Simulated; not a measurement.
WN₂: single-point calculation

The run: single-point calculation of WN₂ (P-6m2, 3 atoms in the cell). Method and program: DFT PBEsol, scalar-relativistic, plane waves, PAW, PAW set soft_1, no spin polarisation.

The structure derives from a Materials Project entry. Figures and captions count atoms from 1; the log counts them from 0 in places.

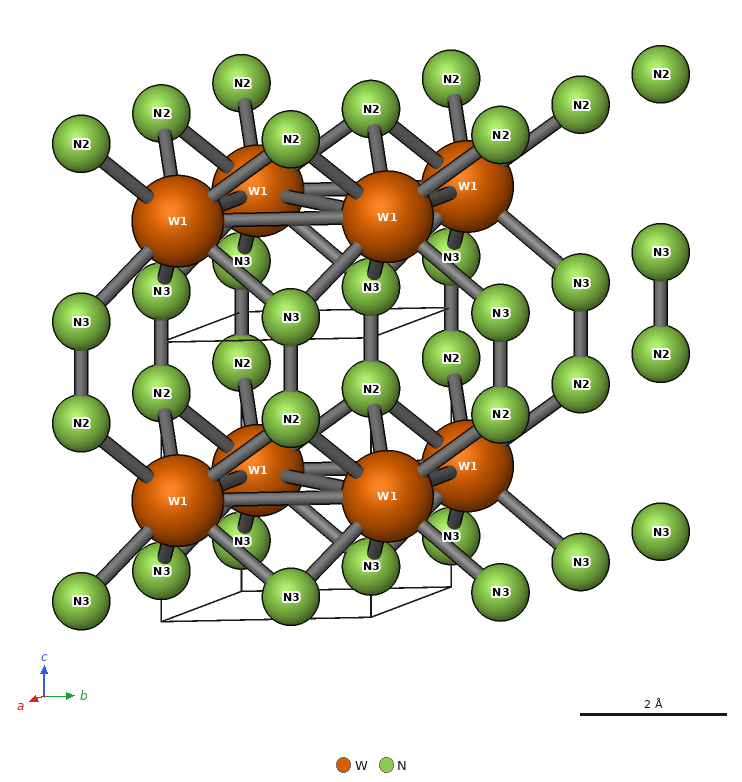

Figure 1. The structure as given in the input (ball-and-stick view of the cell of the calculation, repeated 2 × 2 × 2, seen slightly off an axis; atoms are numbered from 1 in the order of the input). An atom can appear more than once, as a periodic image.

The input
```yaml
crystal:
  lattice:
    - [2.9164117219, 0.0, 0.0]
    - [-1.4582058609, 2.525686639, 0.0]
    - [0.0, 0.0, 3.90110873]
  atoms:
    - { symbol: W, position: [0.66666667, 0.33333333, 0.5] }
    - { symbol: "N", position: [0.0, 0.0, 0.81824904] }
    - { symbol: "N", position: [0.0, 0.0, 0.18175096] }
basis:
  ecutwfc: 520.0
kpoints:
  mp_grid: { grid: [9, 9, 6] }
hamiltonian:
  xc: pbesol
  pseudopotentials: { kind: paw, paw: { folder: soft_1 } }
scf:
  occupations: { method: gaussian, width: 0.1 }
output:
  forces: true
  stress: true
  eigenvalues: true
```

Command:
```bash
dft run input.yaml --threads 2 --pin off --max-ram 4096MiB --backend cpu --events-out ev --progress --plain --runs-dir out
```

What the program printed
```
Warning: [file] the record states the generating functional pbe (its physics header spells it `PBE`), which answers neither for hamiltonian.xc's functional nor for the pbesol family's — results may be inconsistent (PPs are generated against a specific XC)
Warning: [file] the record states the generating functional pbe (its physics header spells it `PBE`), which answers neither for hamiltonian.xc's functional nor for the pbesol family's — results may be inconsistent (PPs are generated against a specific XC)
Engine: dft, aarch64-unknown-linux-gnu
Pseudopotentials: kind: paw
Pseudopotential: W, paw, valence charge 14, recommended cutoff 420 eV (normal), [file]
Pseudopotential: N, paw, valence charge 5, recommended cutoff 420 eV (normal), [file]
Functional definition: PBEsol
  exchange = pbesol_x
  correlation = pbesol_c
Crystal: 3 atoms, lattice volume = 28.735 Å³
Basis set: ecut = 520 eV, 759 PW (Γ), exchange–correlation on 48×48×60 points (8 copies of the dense FFT grid, shifted against one another)
Bands: 16, of which v1, the nominal top of the filled ones, is band 12 counted from 1 (11 counted from 0)
Symmetry: 12 space group operations
Space group: P-6m2 (ITA 187), of the structure as read, at distance tolerance 3.1e-5 Å
k-points: 48 of 486 (time reversal used)
Non-local potential: W, projectors of the file, l = 0: 3, l = 1: 2, l = 2: 2, l = 3: 1
Non-local potential: N, projectors of the file, l = 0: 2, l = 1: 2, l = 2: 1
PAW form: soft (Blöchl's): semilocal exchange-correlation on the pseudo side does not see the compensation charge
PAW frozen core: W, regenerated for the run's functional, and the local potential with it (the file was generated under x = pbe(κ = 0.804, μ = 0.2195149727645171), c = pbe(β = 0.06672455060314922))
PAW frozen core: N, regenerated for the run's functional, and the local potential with it (the file was generated under x = pbe(κ = 0.804, μ = 0.2195149727645171), c = pbe(β = 0.06672455060314922))
PAW one-centre angular grid: W, 590 points (default); XC on 64 Gauss nodes
PAW one-centre angular grid: N, 110 points (default); XC on 64 Gauss nodes
Initial density: superposition of atomic densities (chi_scale 0.1, normalization cell, long waves kept (reshape's long-wave potential 0.00 eV rms))
Initial wavefunctions: pseudopotential atomic-orbital guess
Functional: x = pbesol(κ = 0.804, μ = 0.12345679012345678), c = pbesol(β = 0.046)
SCF iter   1: F=—  HF=-11016.610693 eV  |F-HF|=—  |Δ(HF+E_count)|=         —  Δρ=9.74e-2  dr2=1.98e0  ethr=3.10e-3  ⟨swp⟩=5.8  Hψ=3528  notcnv=0
preconditioner: auto → none  [insulator: Δε(μ)=1.334 eV  Ē_g=12.081 eV  σ=0.100 eV  W_gap=1.00  n_scr=8 (ndim 8)  ℏωp=27.7 eV  f_vac=0.000  D(μ)=0.00/eV (n_scr^D=0)  ε∞_Penn≈6.3]
SCF iter   2: F=—  HF=-11015.990458 eV  |F-HF|=—  |Δ(HF+E_count)|=   6.20e-1  Δρ=3.53e-2  dr2=1.96e-1  ethr=3.10e-3  ⟨swp⟩=2.0  Hψ=1632  notcnv=0
SCF iter   3: F=—  HF=-11015.963284 eV  |F-HF|=—  |Δ(HF+E_count)|=   2.72e-2  Δρ=1.05e-2  dr2=1.50e-2  ethr=8.16e-4  ⟨swp⟩=2.0  Hψ=971  notcnv=0
SCF iter   4: F=—  HF=-11015.962772 eV  |F-HF|=—  |Δ(HF+E_count)|=   5.13e-4  Δρ=1.12e-3  dr2=1.58e-4  ethr=6.26e-5  ⟨swp⟩=1.8  Hψ=975  notcnv=0
SCF iter   5: F=—  HF=-11015.962783 eV  |F-HF|=—  |Δ(HF+E_count)|=   1.17e-5  Δρ=1.49e-4  dr2=3.24e-6  ethr=6.59e-7  ⟨swp⟩=2.4  Hψ=1191  notcnv=0
SCF iter   6: F=—  HF=-11015.962779 eV  |F-HF|=—  |Δ(HF+E_count)|=   4.03e-6  Δρ=3.29e-5  dr2=8.26e-8  ethr=4.17e-10  ⟨swp⟩=4.4  Hψ=3896  notcnv=0
SCF iter   7: F=-11015.962779 eV  HF=-11015.962779 eV  |F-HF|=2.73e-10  |Δ(HF+E_count)|=   1.44e-8  Δρ=3.27e-6  dr2=9.87e-10  ethr=3.44e-10  ⟨swp⟩=2.5  Hψ=2829  notcnv=0
SCF 1 converged in 7 iterations: F = -11015.962779 eV  dr2 = 9.87e-10
  greatest PAW one-centre occupation: 0.999 electrons in one spin orbital (limit 2), on the W atom at site 0 (counted from 0), in its partial waves of l = 0
SCF converged after 7 iterations
Free energy (F): -11015.962779 eV
Harris-Foulkes:  -11015.962779 eV  (|F-HF|=2.73e-10)
Internal energy: -11015.962779 eV  (E = F + TS)
E sigma→0 (E₀):  -11015.962779 eV
Fermi energy:    18.073776 eV
--- Per-component energies (eV) ---
  E_band       = -92.768523
  E_kinetic    = 679.218076
  E_local      = -980.286006  (includes V_loc(G=0)·N_el)
  E_nonlocal   = 46.895876
  E_hartree    = 372.964370
  E_xc         = -383.110282
  E_vxc        = -380.318278  (∫ρ·V_xc dr)
  E_paw        = -8697.185130  (= ΣΔE_a)
  E_vpaw       = -204.207218  (= ΣTr[D̂ρ^β])
  E_aug_tail   = -0.000037  (compensation charges beyond the density's cutoff)
  E_ewald      = -2054.737703
  E_core_change = 0.278055  (= ΣΔE_core)
  E_smearing   = -0.000000  (= −TS)
  E_closure    = -0.000000  (closes the sum)
  Σ components = -11015.962779   (vs F -11015.962779, Δ=0.00e0)
--- Forces (eV/Å), atoms counted from 1 ---
  atom   1  W      0.00000000    -0.00000000     0.00000000
  atom   2  N     -0.00000000    -0.00000000    -0.00419083
  atom   3  N     -0.00000000     0.00000000     0.00419083
  max |Σ_I F_I| component: 3.70e-16 eV/Å
--- Stress (GPa, compression-positive) ---
       -6.098704       0.000000       0.000000
        0.000000      -6.098704       0.000000
        0.000000       0.000000      -5.859783
  P = ⅓ Tr σ = -6.0191 GPa (-60.191 kbar)
--- Band table (eV; the first three rows and the last of 48) ---
  k-point 0: bands = ["-57.2532", "-21.4654", "-21.2482", "-21.2482", "-3.2485", "5.5408", "6.1756", "11.3431", "11.3431", "15.3346", "15.3346", "16.2635", "18.7814", "18.7814", "20.8985", "21.7243"]
  k-point 1: bands = ["-57.2532", "-21.4752", "-21.2478", "-21.2478", "-3.0424", "3.8298", "8.0868", "11.4952", "11.4952", "14.7701", "14.7701", "16.0457", "19.2826", "19.2826", "21.0015", "21.6687"]
  k-point 2: bands = ["-57.2530", "-21.4948", "-21.2470", "-21.2470", "-2.5390", "2.2455", "10.2898", "11.9319", "11.9319", "13.7563", "13.7563", "15.1520", "19.8331", "19.8331", "21.5693", "21.8251"]
  k-point 47: bands = ["-57.1867", "-21.8891", "-21.7803", "-21.3033", "-1.8101", "3.9519", "8.5906", "10.0249", "11.2922", "13.6439", "13.7562", "17.4510", "19.0200", "19.2646", "21.8022", "23.0438"]
```

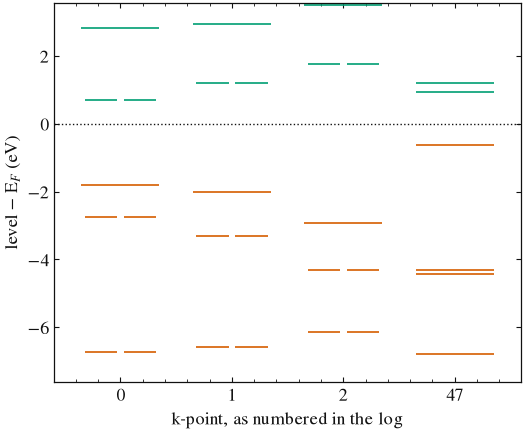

Figure 2. Kohn–Sham levels near the Fermi level (dotted) at the few k-points that the log prints; levels within 0.02 eV of each other stand side by side. Among these points the highest filled and lowest empty levels are 1.33 eV apart; the gap on the full mesh, 1.25 eV, has an edge at a point that isn't printed.

Results in brief

```tsv
quantity	value
outcome	converged
space group (tolerance 0.01 Å)	P-6m2 (187)
electrons treated	24
free energy	−11015.9628 eV
Fermi energy	18.074 eV
gap on the k-point mesh	1.25 eV
pressure	−6.02 GPa
largest force (length of the vector)	0.004 eV/Å
hardware	2 threads of Arm Neoverse N1, 98 GiB of memory available, shared host
wall time	3.1 s (CPU time 5.5 s)
peak memory	0.32 GiB
```

The program warns: the PAW datasets were made with another functional. Spin–orbit coupling is left out, which matters for W. The cell is under a tension of 6.0 GPa at this level, so it is not at its equilibrium volume.
